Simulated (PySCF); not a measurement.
**SrI⁺: changing the method**

Aim: see what other levels and later steps give for SrI⁺.

Method: method and basis as typed in the scripts; program: PySCF 2.14.0.

6 further runs of the same task are left out: 3 for a known fault of the program, 3 that didn't finish.

## 1. The system as given

SrI⁺: 2 atoms, charge 1, spin multiplicity 1.

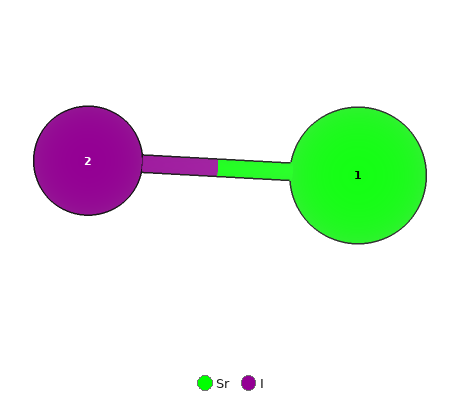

The starting geometry (strontium green, iodine purple); atoms are numbered from 1 in the order of the file.

## 2. The base run

Contents of input.py:

```python
from pyscf import gto, scf
from pyscf.prop.polarizability import uhf as pol

mol = gto.M(
    atom='Sr 0 0 0; I 0 0 2.902',
    basis='def2-svp',
    ecp={'Sr': 'def2-svp', 'I': 'def2-svp'},
    charge=1,
    spin=0,
    symmetry=True,
    verbose=4,
)
mf = scf.UHF(mol)
mf.kernel()
print('polarizability (a.u.)')
print(pol.Polarizability(mf).polarizability().round(4))
mf.dip_moment()
print('orbital energies (hartree):', [e[max(0, n-3):n+3].round(4) for e, n in zip(mf.mo_energy, mol.nelec)])
```

Started as:

```console
$ OMP_NUM_THREADS=1 python input.py
```

Its log is not repeated here.

Base result: E(SCF) = -326.892206 Eh, 13 cycles, α(xx, yy, zz) = 36.3, 36.3, 69.1 bohr³.

The bond length is a typed value, not an optimised one. The dipole of an ion depends on the origin.

## 3. Tpssh (UKS)

Variant 1 changes functional: none (Hartree–Fock) → tpssh; SCF type: UHF → UKS; step after the SCF: polarizability → analyze.

Contents of input.py:

```python
from pyscf import gto, dft

mol = gto.M(
    atom='Sr 0 0 0; I 0 0 2.902',
    basis='def2-svp',
    ecp={'Sr': 'def2-svp', 'I': 'def2-svp'},
    charge=1,
    spin=0,
    symmetry=True,
    verbose=4,
)
mf = dft.UKS(mol, xc='tpssh')
mf.kernel()
mf.mulliken_pop()
mf.dip_moment()
print('orbital energies (hartree):', [e[max(0, n-3):n+3].round(4) for e, n in zip(mf.mo_energy, mol.nelec)])
```

Started as:

```console
$ OMP_NUM_THREADS=1 python input.py
```

Standard output:

```text
[lines on the frontier levels of each cycle are left out]
PySCF version 2.14.0

[INPUT] verbose = 4
[INPUT] num. atoms = 2
[INPUT] num. electrons = 34
[INPUT] charge = 1
[INPUT] spin (= nelec alpha-beta = 2S) = 0
[INPUT] symmetry True subgroup None
[INPUT] Mole.unit = angstrom
[INPUT] Symbol           X                Y                Z      unit          X                Y                Z       unit  Magmom
[INPUT]  1 Sr     0.000000000000   0.000000000000   0.000000000000 AA    0.000000000000   0.000000000000   0.000000000000 Bohr   0.0
[INPUT]  2 I      0.000000000000   0.000000000000   2.902000000000 AA    0.000000000000   0.000000000000   5.483985213488 Bohr   0.0

nuclear repulsion = 45.5872855720193
point group symmetry = Coov
symmetry origin: [0.         0.         3.19396941]
symmetry axis x: [1. 0. 0.]
symmetry axis y: [0. 1. 0.]
symmetry axis z: [0. 0. 1.]
num. orbitals of irrep A1 = 19
num. orbitals of irrep E1x = 11
num. orbitals of irrep E1y = 11
num. orbitals of irrep E2x = 4
num. orbitals of irrep E2y = 4
number of shells = 19
number of NR pGTOs = 110
number of NR cGTOs = 49
basis = def2-svp
ecp = {'Sr': 'def2-svp', 'I': 'def2-svp'}

******** <class 'pyscf.dft.uks_symm.SymAdaptedUKS'> ********
method = SymAdaptedUKS
initial guess = minao
damping factor = 0
level_shift factor = 0
DIIS = <class 'pyscf.scf.diis.CDIIS'>
diis_start_cycle = 1
diis_space = 8
diis_damp = 0
SCF conv_tol = 1e-09
SCF conv_tol_grad = None
SCF max_cycles = 50
direct_scf = True
direct_scf_tol = 1e-13
number electrons alpha = 17  beta = 17
XC library pyscf.dft.libxc version 7.0.0
    S. Lehtola, C. Steigemann, M. J.T. Oliveira, and M. A.L. Marques.,  SoftwareX 7, 1–5 (2018)
XC functionals = tpssh
    V. N. Staroverov, G. E. Scuseria, J. Tao, and J. P. Perdew.,  J. Chem. Phys. 119, 12129 (2003)
radial grids:
    Treutler-Ahlrichs [JCP 102, 346 (1995); DOI:10.1063/1.469408] (M4) radial grids

becke partition: Becke, JCP 88, 2547 (1988); DOI:10.1063/1.454033
pruning grids: <function nwchem_prune>
grids dens level: 3
symmetrized grids: True
atomic radii adjust function: <function treutler_atomic_radii_adjust>
small_rho_cutoff = 0
Freeze 0 electrons in irreps []
    34 free electrons in irreps A1 E1x E1y E2x E2y
Set gradient conv threshold to 3.16228e-05
tot grids = 43872
init E= -285.487698693434
cycle= 1 E= -322.789372960588  delta_E= -37.3  |g|= 3.59  |ddm|= 6.75

cycle= 2 E= -286.030582241536  delta_E= 36.8  |g|= 4.45  |ddm|= 8.96
cycle= 3 E= -325.513402748616  delta_E= -39.5  |g|= 2.25  |ddm|= 8.42
cycle= 4 E= -327.9559518874  delta_E= -2.44  |g|= 0.512  |ddm|= 3.45
cycle= 5 E= -328.157992602324  delta_E= -0.202  |g|= 0.0919  |ddm|=  1.1
cycle= 6 E= -328.16405150791  delta_E= -0.00606  |g|= 0.0389  |ddm|= 0.258
cycle= 7 E= -328.164152996322  delta_E= -0.000101  |g|= 0.0336  |ddm|= 0.13
cycle= 8 E= -328.165192521062  delta_E= -0.00104  |g|= 0.00718  |ddm|= 0.0584
cycle= 9 E= -328.165239313523  delta_E= -4.68e-05  |g|= 0.00204  |ddm|= 0.0211
cycle= 10 E= -328.165242788837  delta_E= -3.48e-06  |g|= 0.000398  |ddm|= 0.00518
cycle= 11 E= -328.165242936636  delta_E= -1.48e-07  |g|= 9.38e-06  |ddm|= 0.000895
cycle= 12 E= -328.165242936703  delta_E= -6.64e-11  |g|= 3.05e-06  |ddm|= 1.62e-05
Extra cycle  E= -328.165242936702  delta_E= 8.53e-13  |g|= 2.99e-06  |ddm|= 5.2e-06
converged SCF energy = -328.165242936702  <S^2> = -3.5527137e-15  2S+1 = 1
 ** Mulliken pop       alpha | beta **
pop of  0 Sr 4s        0.37116 | 0.37116
pop of  0 Sr 5s        0.61603 | 0.61603
pop of  0 Sr 6s        0.14084 | 0.14084
pop of  0 Sr 7s       -0.02019 | -0.02019
pop of  0 Sr 4px       0.97916 | 0.97916
pop of  0 Sr 4py       0.97916 | 0.97916
pop of  0 Sr 4pz       0.97845 | 0.97845
pop of  0 Sr 5px       0.03029 | 0.03029
pop of  0 Sr 5py       0.03029 | 0.03029
pop of  0 Sr 5pz       0.04956 | 0.04956
pop of  0 Sr 6px       0.00898 | 0.00898
pop of  0 Sr 6py       0.00898 | 0.00898
pop of  0 Sr 6pz      -0.00197 | -0.00197
pop of  0 Sr 4dxy      0.00000 | 0.00000
pop of  0 Sr 4dyz      0.06322 | 0.06322
pop of  0 Sr 4dz^2     0.10080 | 0.10080
pop of  0 Sr 4dxz      0.06322 | 0.06322
pop of  0 Sr 4dx2-y2    0.00000 | 0.00000
pop of  0 Sr 5dxy     -0.00000 | -0.00000
pop of  0 Sr 5dyz      0.00770 | 0.00770
pop of  0 Sr 5dz^2    -0.00088 | -0.00088
pop of  0 Sr 5dxz      0.00770 | 0.00770
pop of  0 Sr 5dx2-y2   -0.00000 | -0.00000
pop of  1 I 4s        0.91410 | 0.91410
pop of  1 I 5s        0.11023 | 0.11023
pop of  1 I 6s        0.65968 | 0.65968
pop of  1 I 7s        0.30154 | 0.30154
pop of  1 I 4px       0.48876 | 0.48876
pop of  1 I 4py       0.48876 | 0.48876
pop of  1 I 4pz       0.49016 | 0.49016
pop of  1 I 5px       0.52006 | 0.52006
pop of  1 I 5py       0.52006 | 0.52006
pop of  1 I 5pz       0.51805 | 0.51805
pop of  1 I 6px       0.44265 | 0.44265
pop of  1 I 6py       0.44265 | 0.44265
pop of  1 I 6pz       0.42522 | 0.42522
pop of  1 I 7px       0.45701 | 0.45701
pop of  1 I 7py       0.45701 | 0.45701
pop of  1 I 7pz       0.34382 | 0.34382
pop of  1 I 4dxy      0.97910 | 0.97910
pop of  1 I 4dyz      0.97868 | 0.97868
pop of  1 I 4dz^2     0.97824 | 0.97824
pop of  1 I 4dxz      0.97868 | 0.97868
pop of  1 I 4dx2-y2    0.97910 | 0.97910
pop of  1 I 5dxy      0.02090 | 0.02090
pop of  1 I 5dyz      0.02350 | 0.02350
pop of  1 I 5dz^2     0.02517 | 0.02517
pop of  1 I 5dxz      0.02350 | 0.02350
pop of  1 I 5dx2-y2    0.02090 | 0.02090
In total            17.00000 | 17.00000
 ** Mulliken atomic charges   ( Nelec_alpha | Nelec_beta ) **
charge of  0Sr =      1.17506  (     4.41247      4.41247 )
charge of  1I =     -0.17506  (    12.58753     12.58753 )

WARN: System has nonzero charge 1; the dipole moment is origin-dependent.
Location of origin: [0. 0. 0.]

Dipole moment(X, Y, Z, Debye):  0.00000,  0.00000, -5.20229
orbital energies (hartree): [array([-0.4107, -0.3834, -0.3834, -0.2634, -0.2157, -0.2157]), array([-0.4107, -0.3834, -0.3834, -0.2634, -0.2157, -0.2157])]
```

It took 6.9 s on 1 thread of Arm Neoverse V1, shared host; peak memory 0.22 GiB.

Result: E(SCF) = -328.165243 Eh, 12 cycles.

## 4. Mn15l (UKS)

Variant 2 changes functional: none (Hartree–Fock) → mn15l; SCF type: UHF → UKS; step after the SCF: polarizability → analyze.

Contents of input.py:

```python
from pyscf import gto, dft

mol = gto.M(
    atom='Sr 0 0 0; I 0 0 2.902',
    basis='def2-svp',
    ecp={'Sr': 'def2-svp', 'I': 'def2-svp'},
    charge=1,
    spin=0,
    symmetry=True,
    verbose=4,
)
mf = dft.UKS(mol, xc='mn15l')
mf.kernel()
mf.mulliken_pop()
mf.dip_moment()
print('orbital energies (hartree):', [e[max(0, n-3):n+3].round(4) for e, n in zip(mf.mo_energy, mol.nelec)])
```

Started as:

```console
$ OMP_NUM_THREADS=1 python input.py
```

Standard output:

```text
[lines on the frontier levels of each cycle are left out]
[... 47 set-up lines left out, the same as in an earlier log ...]
XC functionals = mn15l
    H. S. Yu, X. He, and D. G. Truhlar.,  J. Chem. Theory Comput. 12, 1280-1293 (2016)
    H. S. Yu, X. He, and D. G. Truhlar.,  J. Chem. Theory Comput. 12, 1280-1293 (2016)
[... 13 set-up lines left out, the same as in an earlier log ...]
init E= -284.29926202984
cycle= 1 E= -322.205917094411  delta_E= -37.9  |g|= 3.42  |ddm|= 6.59

cycle= 2 E= -301.081931365502  delta_E= 21.1  |g|= 3.99  |ddm|= 7.45
cycle= 3 E= -325.931228978006  delta_E= -24.8  |g|= 1.42  |ddm|= 6.31
cycle= 4 E= -327.092523584499  delta_E= -1.16  |g|= 0.282  |ddm|= 2.61
cycle= 5 E= -327.128256806652  delta_E= -0.0357  |g|= 0.207  |ddm|= 1.13
cycle= 6 E= -327.16929825691  delta_E= -0.041  |g|= 0.0564  |ddm|= 0.547
cycle= 7 E= -327.172441325941  delta_E= -0.00314  |g|= 0.0172  |ddm|= 0.153
cycle= 8 E= -327.172717026046  delta_E= -0.000276  |g|= 0.000727  |ddm|= 0.0324
cycle= 9 E= -327.172717264112  delta_E= -2.38e-07  |g|= 0.000475  |ddm|= 0.00223
cycle= 10 E= -327.172717463259  delta_E= -1.99e-07  |g|= 6.32e-05  |ddm|= 0.000846
cycle= 11 E= -327.172717467712  delta_E= -4.45e-09  |g|= 7.21e-06  |ddm|= 0.000156
cycle= 12 E= -327.172717467715  delta_E= -3.81e-12  |g|= 6.83e-06  |ddm|= 2.97e-06
Extra cycle  E= -327.172717467716  delta_E= -8.53e-13  |g|= 6.3e-06  |ddm|= 4.64e-06
converged SCF energy = -327.172717467716  <S^2> = 3.5527137e-15  2S+1 = 1
 ** Mulliken pop       alpha | beta **
pop of  0 Sr 4s        0.36952 | 0.36952
pop of  0 Sr 5s        0.61576 | 0.61576
pop of  0 Sr 6s        0.12747 | 0.12747
pop of  0 Sr 7s       -0.01586 | -0.01586
pop of  0 Sr 4px       0.97894 | 0.97894
pop of  0 Sr 4py       0.97894 | 0.97894
pop of  0 Sr 4pz       0.97757 | 0.97757
pop of  0 Sr 5px       0.03011 | 0.03011
pop of  0 Sr 5py       0.03011 | 0.03011
pop of  0 Sr 5pz       0.04499 | 0.04499
pop of  0 Sr 6px       0.01289 | 0.01289
pop of  0 Sr 6py       0.01289 | 0.01289
pop of  0 Sr 6pz      -0.00083 | -0.00083
pop of  0 Sr 4dxy     -0.00000 | -0.00000
pop of  0 Sr 4dyz      0.05981 | 0.05981
pop of  0 Sr 4dz^2     0.09173 | 0.09173
pop of  0 Sr 4dxz      0.05981 | 0.05981
pop of  0 Sr 4dx2-y2   -0.00000 | -0.00000
pop of  0 Sr 5dxy     -0.00000 | -0.00000
pop of  0 Sr 5dyz      0.01350 | 0.01350
pop of  0 Sr 5dz^2     0.00020 | 0.00020
pop of  0 Sr 5dxz      0.01350 | 0.01350
pop of  0 Sr 5dx2-y2   -0.00000 | -0.00000
pop of  1 I 4s        0.90983 | 0.90983
pop of  1 I 5s        0.10990 | 0.10990
pop of  1 I 6s        0.65066 | 0.65066
pop of  1 I 7s        0.31488 | 0.31488
pop of  1 I 4px       0.48914 | 0.48914
pop of  1 I 4py       0.48914 | 0.48914
pop of  1 I 4pz       0.48973 | 0.48973
pop of  1 I 5px       0.51714 | 0.51714
pop of  1 I 5py       0.51714 | 0.51714
pop of  1 I 5pz       0.51610 | 0.51610
pop of  1 I 6px       0.42999 | 0.42999
pop of  1 I 6py       0.42999 | 0.42999
pop of  1 I 6pz       0.42334 | 0.42334
pop of  1 I 7px       0.46602 | 0.46602
pop of  1 I 7py       0.46602 | 0.46602
pop of  1 I 7pz       0.37124 | 0.37124
pop of  1 I 4dxy      0.97662 | 0.97662
pop of  1 I 4dyz      0.97611 | 0.97611
pop of  1 I 4dz^2     0.97559 | 0.97559
pop of  1 I 4dxz      0.97611 | 0.97611
pop of  1 I 4dx2-y2    0.97662 | 0.97662
pop of  1 I 5dxy      0.02339 | 0.02339
pop of  1 I 5dyz      0.02634 | 0.02634
pop of  1 I 5dz^2     0.02818 | 0.02818
pop of  1 I 5dxz      0.02634 | 0.02634
pop of  1 I 5dx2-y2    0.02339 | 0.02339
In total            17.00000 | 17.00000
 ** Mulliken atomic charges   ( Nelec_alpha | Nelec_beta ) **
charge of  0Sr =      1.19788  (     4.40106      4.40106 )
charge of  1I =     -0.19788  (    12.59894     12.59894 )

WARN: System has nonzero charge 1; the dipole moment is origin-dependent.
Location of origin: [0. 0. 0.]

Dipole moment(X, Y, Z, Debye):  0.00000,  0.00000, -5.52155
orbital energies (hartree): [array([-0.3949, -0.3693, -0.3693, -0.258 , -0.208 , -0.208 ]), array([-0.3949, -0.3693, -0.3693, -0.258 , -0.208 , -0.208 ])]
```

It took 6.4 s on 1 thread of Arm Neoverse V1, shared host.

This run: E(SCF) = -327.172717 Eh, 12 cycles.

## 5. SCF alone

Variant 3 changes step after the SCF: polarizability → none.

Changes to input.py since step 2:

```diff
@@ -1,3 +1,2 @@
 from pyscf import gto, scf
-from pyscf.prop.polarizability import uhf as pol
 
@@ -14,4 +13,2 @@
 mf.kernel()
-print('polarizability (a.u.)')
-print(pol.Polarizability(mf).polarizability().round(4))
 mf.dip_moment()
```

Started as:

```console
$ OMP_NUM_THREADS=1 python input.py
```

Standard output (excerpt; [...] marks lines left out):

```text
[lines on the frontier levels of each cycle are left out]
[... 30 set-up lines left out, the same as in an earlier log ...]
******** <class 'pyscf.scf.uhf_symm.SymAdaptedUHF'> ********
method = SymAdaptedUHF
[... 16 set-up lines left out, the same as in an earlier log ...]
init E= -283.939504514225
cycle= 1 E= -325.473952506591  delta_E= -41.5  |g|= 1.74  |ddm|= 5.67

cycle= 2 E= -322.642931242501  delta_E= 2.83  |g|= 1.82  |ddm|= 4.89
cycle= 3 E= -326.664757762926  delta_E= -4.02  |g|= 0.502  |ddm|= 3.53
cycle= 4 E= -326.880808084188  delta_E= -0.216  |g|= 0.0962  |ddm|= 0.936
cycle= 5 E= -326.891574164535  delta_E= -0.0108  |g|= 0.0181  |ddm|= 0.267
cycle= 6 E= -326.892112181386  delta_E= -0.000538  |g|= 0.00633  |ddm|= 0.0652
cycle= 7 E= -326.892193234259  delta_E= -8.11e-05  |g|= 0.00194  |ddm|= 0.0202
cycle= 8 E= -326.892204899208  delta_E= -1.17e-05  |g|= 0.000597  |ddm|= 0.00854
cycle= 9 E= -326.892206283126  delta_E= -1.38e-06  |g|= 0.000171  |ddm|= 0.00325
cycle= 10 E= -326.892206390858  delta_E= -1.08e-07  |g|= 6.67e-05  |ddm|= 0.000891
cycle= 11 E= -326.892206406988  delta_E= -1.61e-08  |g|= 3.05e-05  |ddm|= 0.000298
cycle= 12 E= -326.892206411363  delta_E= -4.38e-09  |g|= 8.1e-06  |ddm|= 0.0002
cycle= 13 E= -326.892206411621  delta_E= -2.57e-10  |g|= 2.42e-06  |ddm|= 5.49e-05
Extra cycle  E= -326.892206411633  delta_E= -1.19e-11  |g|= 1.25e-06  |ddm|= 7.86e-06
converged SCF energy = -326.892206411633  <S^2> = 5.0739857e-11  2S+1 = 1

WARN: System has nonzero charge 1; the dipole moment is origin-dependent.
Location of origin: [0. 0. 0.]

Dipole moment(X, Y, Z, Debye):  0.00000,  0.00000, -6.97589
orbital energies (hartree): [array([-0.5091, -0.4801, -0.4801, -0.1874, -0.1249, -0.1249]), array([-0.5091, -0.4801, -0.4801, -0.1874, -0.1249, -0.1249])]
```

It took 1 s on 1 thread of Arm Neoverse V1, shared host.

Outcome: E(SCF) = -326.892206 Eh (no change), 13 cycles.

## 6. Comparison

| run | E(SCF) (hartree) | from base (eV) | cycles | gap (eV) |
| --- | --- | --- | --- | --- |
| base | -326.892206 | 0 | 13 | 7.96 |
| tpssh (UKS) | -328.165243 | not comparable | 12 | 3.27 |
| mn15l (UKS) | -327.172717 | not comparable | 12 | 3.03 |
| SCF alone | -326.892206 | 0.0000 | 13 | 7.96 |

Wall time on 1 thread of Arm Neoverse V1, shared host, start-up included: base 1.4 s; tpssh (UKS) 6.9 s; mn15l (UKS) 6.4 s; SCF alone 1 s.

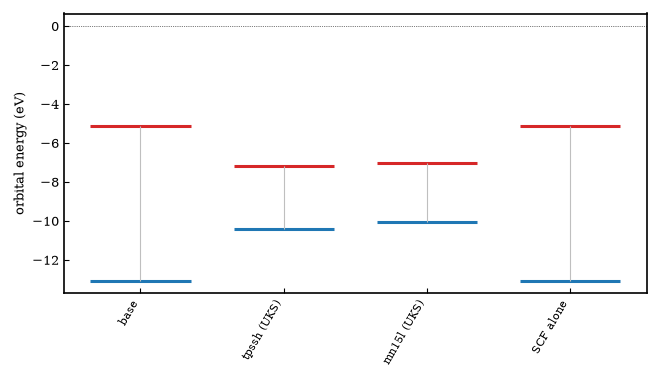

Highest filled (blue) and lowest empty (red) level of each run.

**Reading.** The gap between the frontier levels is 3.0 eV with mn15l (0 % exact exchange) and 3.3 eV with tpssh (10 %). Total energies of different functionals can't be compared with each other; differences within one functional can. The dearest run is “tpssh (UKS)”, at 6.9 s against 1.4 s.
